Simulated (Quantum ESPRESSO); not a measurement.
# Hf (Hafnium): converging a phonon run

Wanted: convergence of the phonon frequencies of Hf (Hafnium).

Calculated with Quantum ESPRESSO 7.5; DFT LDA, scalar-relativistic, plane waves, PseudoDojo norm-conserving pseudopotentials.

## (1) The starting structure

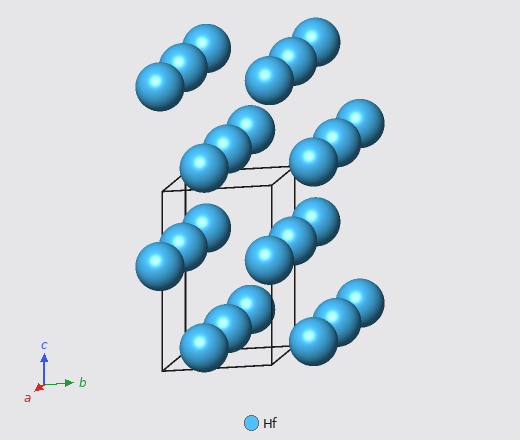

The cell as given, slightly off an axis (hafnium blue). 3×2×2 cells are drawn.

## (2) A probe with smearing

A cheap run with smearing and empty bands tells whether the crystal has a gap, which decides between fixed occupations and smearing later on.

probe.in

```
&control
   calculation = 'scf'
   prefix = 'x'
   outdir = './tmp'
   pseudo_dir = './pseudo'
   tprnfor = .true.
   tstress = .true.
   verbosity = 'high'
/
&system
   ibrav = 4
   celldm(1) = 6.0408875
   celldm(3) = 1.58219414
   nat = 2
   ntyp = 1
   ecutwfc = 58.0
   occupations = 'smearing'
   smearing = 'gaussian'
   degauss = 0.01
/
&electrons
   conv_thr = 1.0d-07
   mixing_beta = 0.7
   electron_maxstep = 100
/
ATOMIC_SPECIES
 Hf    178.4900  Hf.upf
ATOMIC_POSITIONS crystal
 Hf     0.333333330   0.666666670   0.250000000
 Hf     0.666666670   0.333333330   0.750000000
K_POINTS automatic
 6 6 4 0 0 0
```

The run is started by

```sh
> OMP_NUM_THREADS=1 mpirun -n 4 pw.x -nk 4 -in probe.in > probe.out
```

Output:

```text
[banners, grids, parts of the stress and lines that vanish by symmetry left out]
Program PWSCF v.7.5
     bravais-lattice index     =            4
     lattice parameter (alat)  =       6.0409  a.u.
[...]
kinetic-energy cutoff     =      58.0000  Ry
     charge density cutoff     =     232.0000  Ry
     scf convergence threshold =      1.0E-07
[...]
Exchange-correlation= SLA  PW   NOGX NOGC
                           (   1   4   0   0   0   0   0)
[...]
24 Sym. Ops., with inversion, found (12 have fractional translation)
[...]
(     0          1          0      )
                  (     0          0          1      )
[...]
(  0.0000000  1.0000000  0.0000000 )
                  (  0.0000000  0.0000000  1.0000000 )
[...]
(     0         -1          0      )       (  0.0000000 )
[...]
(  0.0000000  0.0000000  1.0000000 )
[...]
(    -1          0          0      )
                  (     0          0          1      )
[...]
( -0.8660254 -0.5000000  0.0000000 )
                  (  0.0000000  0.0000000  1.0000000 )
[...]
number of k points=    21  Gaussian smearing, width (Ry)=  0.0100
[...]
End of self-consistent calculation
[...]
the Fermi energy is    14.3076 ev
!    total energy              =    -225.77989457 Ry
[...]
convergence has been achieved in   5 iterations
[...]
atom    1 type  1   force =     0.00000000    0.00000000    0.00000000
     atom    2 type  1   force =    -0.00000000   -0.00000000    0.00000000
[...]
Total force =     0.000000     Total SCF correction =     0.000000
[...]
total   stress  (Ry/bohr**3)                   (kbar)     P=      -85.94
[...]
XML data file, charge density, pseudopotentials, collected wavefunctions

   JOB DONE.
```

Run time: 2.7 s. Hardware: 4 MPI ranks of Arm Neoverse V2, shared host.

This step gave:

* volume per atom: 22.38 Å³
* pressure: -8.594 GPa
* gap on the k-mesh: 0 eV

No gap opens on this mesh, so smearing is kept; the start stands at -8.6 GPa.

## (3) Relaxation

The relaxation runs at a cutoff a fifth above that of the response, since stress converges more slowly with the basis than frequencies do. Forces and stress are brought to rest with tight thresholds.

relax.in

```
&control
   calculation = 'vc-relax'
   prefix = 'x'
   outdir = './tmp'
   pseudo_dir = './pseudo'
   tprnfor = .true.
   tstress = .true.
   forc_conv_thr = 2.0d-05
   etot_conv_thr = 1.0d-07
   nstep = 40
/
&system
   ibrav = 4
   celldm(1) = 6.0408875
   celldm(3) = 1.58219414
   nat = 2
   ntyp = 1
   ecutwfc = 70
   occupations = 'smearing'
   smearing = 'mv'
   degauss = 0.02
/
&electrons
   conv_thr = 1.0d-11
   mixing_beta = 0.7
   electron_maxstep = 100
/
&ions
/
&cell
   press_conv_thr = 0.2
/
ATOMIC_SPECIES
 Hf    178.4900  Hf.upf
ATOMIC_POSITIONS crystal
 Hf     0.333333330   0.666666670   0.250000000
 Hf     0.666666670   0.333333330   0.750000000
K_POINTS automatic
 15 15 8 0 0 0
```

The run is started by

```sh
> OMP_NUM_THREADS=1 mpirun -n 4 pw.x -nk 4 -in relax.in > relax.out
```

Output:

```text
[banners, grids, parts of the stress and lines that vanish by symmetry left out]
[banner, memory and clock lines left out]
Program PWSCF v.7.5

[...]
kinetic-energy cutoff     =      70.0000  Ry
     charge density cutoff     =     280.0000  Ry
     scf convergence threshold =      1.0E-11
[...]
energy convergence thresh.=      1.0E-07
     force convergence thresh. =      2.0E-05
     press convergence thresh. =      2.0E-01
     Exchange-correlation= SLA  PW   NOGX NOGC
                           (   1   4   0   0   0   0   0)
[...]
24 Sym. Ops., with inversion, found (12 have fractional translation)
[...]
number of k points=   135  Marzari-Vanderbilt smearing, width (Ry)=  0.0200
[...]
End of self-consistent calculation
[...]
the Fermi energy is    14.2521 ev
!    total energy              =    -225.78134658 Ry
[...]
convergence has been achieved in   8 iterations
[...]
atom    1 type  1   force =    -0.00000000   -0.00000000    0.00000000
     atom    2 type  1   force =     0.00000000    0.00000000    0.00000000
     Total force =     0.000000     Total SCF correction =     0.000000
[...]
total   stress  (Ry/bohr**3)                   (kbar)     P=      -87.83
[...]
number of bfgs steps    =   0
[...]
CELL_PARAMETERS (alat=  6.04088750)
[...]
ATOMIC_POSITIONS (crystal)
Hf               0.3333333300        0.6666666700        0.2500000000
Hf               0.6666666700        0.3333333300        0.7500000000
[...]
New effective cutoffs (rho, wfc):  288.55   72.19
[...]
End of self-consistent calculation
[...]
the Fermi energy is    15.0129 ev
!    total energy              =    -225.78737796 Ry
[...]
convergence has been achieved in   6 iterations
[...]
atom    1 type  1   force =     0.00000000   -0.00000000    0.00000000
     atom    2 type  1   force =    -0.00000000    0.00000000    0.00000000
     Total force =     0.000000     Total SCF correction =     0.000000
[...]
total   stress  (Ry/bohr**3)                   (kbar)     P=      -43.76
[...]
number of bfgs steps    =   1
[...]
CELL_PARAMETERS (alat=  6.04088750)
[...]
ATOMIC_POSITIONS (crystal)
Hf               0.3333333300        0.6666666700        0.2500000000
Hf               0.6666666700        0.3333333300        0.7500000000
[...]
New effective cutoffs (rho, wfc):  296.96   74.30
[...]
End of self-consistent calculation
[...]
the Fermi energy is    15.7643 ev
!    total energy              =    -225.78903310 Ry
[...]
convergence has been achieved in   8 iterations
[...]
atom    1 type  1   force =    -0.00000000   -0.00000000    0.00000000
     atom    2 type  1   force =     0.00000000    0.00000000   -0.00000000
     Total force =     0.000000     Total SCF correction =     0.000000
[...]
total   stress  (Ry/bohr**3)                   (kbar)     P=        5.09
[...]
number of bfgs steps    =   2
[...]
CELL_PARAMETERS (alat=  6.04088750)
[...]
ATOMIC_POSITIONS (crystal)
[...]
New effective cutoffs (rho, wfc):  296.02   74.05
[...]
End of self-consistent calculation
[...]
the Fermi energy is    15.6862 ev
!    total energy              =    -225.78905431 Ry
[...]
total   stress  (Ry/bohr**3)                   (kbar)     P=       -0.11
[...]
number of bfgs steps    =   4
[...]
CELL_PARAMETERS (alat=  6.04088750)
[...]
ATOMIC_POSITIONS (crystal)
[...]
New effective cutoffs (rho, wfc):  295.98   74.04
[...]
the Fermi energy is    15.6892 ev
!    total energy              =    -225.78905578 Ry
[...]
convergence has been achieved in   4 iterations
[...]
atom    1 type  1   force =    -0.00000000    0.00000000    0.00000000
     atom    2 type  1   force =     0.00000000   -0.00000000   -0.00000000
     Total force =     0.000000     Total SCF correction =     0.000000
[...]
total   stress  (Ry/bohr**3)                   (kbar)     P=       -0.06
[...]
number of bfgs steps    =   5
[...]
CELL_PARAMETERS (alat=  6.04088750)
[...]
ATOMIC_POSITIONS (crystal)
[...]
New effective cutoffs (rho, wfc):  295.94   74.07
[...]
the Fermi energy is    15.6901 ev
!    total energy              =    -225.78905627 Ry
[...]
convergence has been achieved in   5 iterations
[...]
atom    1 type  1   force =    -0.00000000    0.00000000    0.00000000
     atom    2 type  1   force =     0.00000000   -0.00000000   -0.00000000
     Total force =     0.000000     Total SCF correction =     0.000000
[...]
total   stress  (Ry/bohr**3)                   (kbar)     P=       -0.01
[...]
number of bfgs steps    =   6
[...]
CELL_PARAMETERS (alat=  6.04088750)
[...]
ATOMIC_POSITIONS (crystal)
[...]
New effective cutoffs (rho, wfc):  295.92   74.08
[...]
End of self-consistent calculation
[...]
the Fermi energy is    15.6903 ev
!    total energy              =    -225.78905629 Ry
[...]
convergence has been achieved in   4 iterations
[...]
atom    1 type  1   force =     0.00000000    0.00000000   -0.00000000
     atom    2 type  1   force =    -0.00000000   -0.00000000    0.00000000
     Total force =     0.000000     Total SCF correction =     0.000000
[...]
total   stress  (Ry/bohr**3)                   (kbar)     P=        0.00
[...]
bfgs converged in   8 scf cycles and   7 bfgs steps
[...]
End of BFGS Geometry Optimization
     Final enthalpy           =    -225.7890562883 Ry
     File ./tmp/x.bfgs deleted, as requested
[...]
CELL_PARAMETERS (alat=  6.04088750)
[...]
ATOMIC_POSITIONS (crystal)
Hf               0.3333333300        0.6666666700        0.2500000000
Hf               0.6666666700        0.3333333300        0.7500000000
[...]
Final scf calculation at the relaxed structure.
[...]
kinetic-energy cutoff     =      70.0000  Ry
     charge density cutoff     =     280.0000  Ry
     scf convergence threshold =      1.0E-13
[...]
press convergence thresh. =      2.0E-01
     Exchange-correlation= SLA  PW   NOGX NOGC
                           (   1   4   0   0   0   0   0)
[...]
24 Sym. Ops., with inversion, found (12 have fractional translation)
[...]
number of k points=   135  Marzari-Vanderbilt smearing, width (Ry)=  0.0200
[...]
c_bands:  1 eigenvalues not converged
     c_bands:  1 eigenvalues not converged
     c_bands:  1 eigenvalues not converged
     c_bands:  1 eigenvalues not converged
     c_bands:  1 eigenvalues not converged
     c_bands:  1 eigenvalues not converged
[...]
End of self-consistent calculation
[...]
the Fermi energy is    15.6903 ev
!    total energy              =    -225.78904022 Ry
[...]
convergence has been achieved in   9 iterations
[...]
atom    1 type  1   force =    -0.00000000   -0.00000000    0.00000000
     atom    2 type  1   force =     0.00000000    0.00000000   -0.00000000
     Total force =     0.000000     Total SCF correction =     0.000000
[...]
total   stress  (Ry/bohr**3)                   (kbar)     P=       -0.05
[...]
XML data file, charge density, pseudopotentials, collected wavefunctions
```

It took 2.7 min on 4 MPI ranks; 11 min of CPU time.

Step by step:

| step | energy less that of the first step (eV) | largest force (eV/Å) | pressure (GPa) | volume (Å³) |
| --- | --- | --- | --- | --- |
| 1 | 0.0000 | 0.0000 | -8.78 | 44.76 |
| 2 | -0.0821 | 0.0000 | -4.38 | 42.79 |
| 3 | -0.1046 | 0.0000 | 0.51 | 40.99 |
| 4 | -0.1049 | 0.0000 | -0.03 | 41.17 |
| 5 | -0.1049 | 0.0000 | -0.01 | 41.17 |
| 6 | -0.1049 | 0.0000 | -0.01 | 41.16 |
| 7 | -0.1049 | 0.0000 | 0.00 | 41.16 |
| 8 | -0.1049 | 0.0000 | 0.00 | 41.16 |
| 9 | -0.1047 | 0.0000 | -0.01 | 41.16 |

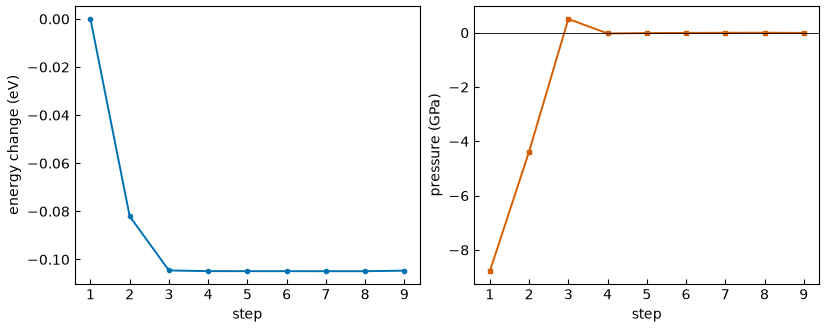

Energy and pressure along the relaxation.

| conventional cell, symmetrised | before | after | change |
| --- | --- | --- | --- |
| a (Å) | 3.197 | 3.107 | -2.8 % |
| b (Å) | 3.197 | 3.107 | -2.8 % |
| c (Å) | 5.058 | 4.922 | -2.7 % |
| volume (Å³/atom) | 22.38 | 20.58 | -8.0 % |

The relaxed structure:

```cif
data_structure
_symmetry_space_group_name_H-M 'P 1'
_symmetry_Int_Tables_number 1
_cell_length_a 3.1074
_cell_length_b 3.1074
_cell_length_c 4.9220
_cell_angle_alpha 90.000
_cell_angle_beta 90.000
_cell_angle_gamma 120.000
_cell_volume 41.16
loop_
_atom_site_label
_atom_site_type_symbol
_atom_site_fract_x
_atom_site_fract_y
_atom_site_fract_z
_atom_site_occupancy
Hf1 Hf 0.33333 0.66667 0.25000 1
Hf2 Hf 0.66667 0.33333 0.75000 1
```

The last row of the table of steps is pw.x's closing run on a basis chosen anew for the final cell, so its energy can jump.

Read from the output:

* volume per atom: 20.58 Å³
* pressure: -0.005 GPa

The volume changes by -8.0 % from the cell with which this run began.

## (4) Self-consistent run for the response

The response is built on this ground state, so it is converged far tighter than an energy would need. Smearing stays on, as the first look found no gap above 0.3 eV.

scf.in

```
&control
   calculation = 'scf'
   prefix = 'x'
   outdir = './tmp'
   pseudo_dir = './pseudo'
   tprnfor = .true.
   tstress = .true.
/
&system
   ibrav = 4
   celldm(1) = 5.87217501
   celldm(3) = 1.58394751
   nat = 2
   ntyp = 1
   ecutwfc = 58.0
   occupations = 'smearing'
   smearing = 'mv'
   degauss = 0.02
/
&electrons
   conv_thr = 1.0d-12
   mixing_beta = 0.7
   electron_maxstep = 100
/
ATOMIC_SPECIES
 Hf    178.4900  Hf.upf
ATOMIC_POSITIONS crystal
 Hf     0.333333333   0.666666667   0.250000000
 Hf     0.666666667   0.333333333   0.750000000
K_POINTS automatic
 15 15 8 0 0 0
```

The run is started by

```sh
> OMP_NUM_THREADS=1 mpirun -n 4 pw.x -nk 4 -in scf.in > scf.out
```

Output:

```text
[banners, grids, parts of the stress and lines that vanish by symmetry left out]
[banner, memory and clock lines left out]
Program PWSCF v.7.5

[...]
kinetic-energy cutoff     =      58.0000  Ry
     charge density cutoff     =     232.0000  Ry
     scf convergence threshold =      1.0E-12
[...]
Exchange-correlation= SLA  PW   NOGX NOGC
                           (   1   4   0   0   0   0   0)
[...]
24 Sym. Ops., with inversion, found (12 have fractional translation)
[...]
number of k points=   135  Marzari-Vanderbilt smearing, width (Ry)=  0.0200
[...]
End of self-consistent calculation
[...]
the Fermi energy is    15.6903 ev
!    total energy              =    -225.78897309 Ry
[...]
convergence has been achieved in   8 iterations
[...]
atom    1 type  1   force =    -0.00000000    0.00000000    0.00000000
     atom    2 type  1   force =     0.00000000   -0.00000000    0.00000000
     Total force =     0.000000     Total SCF correction =     0.000000
[...]
total   stress  (Ry/bohr**3)                   (kbar)     P=       -0.05
[...]
XML data file, charge density, pseudopotentials, collected wavefunctions
```

Wall time 16 s (4 MPI ranks); 63 s of CPU time.

The cell stands at -0.005 GPa, close enough for phonons.

[end of part 1 of 8]

[Host names and launcher messages were left out of these logs when they were recorded.]

[Logs are printed without paths, hosts, clocks, repeated set-up lines and the standing remarks that a program may print on its own settings, such as how far it seeks lower states.]

[Hosts, paths, dates, database ids (printed as entryN), source tags and the programs' standing remarks are cut or masked in the printed files.]
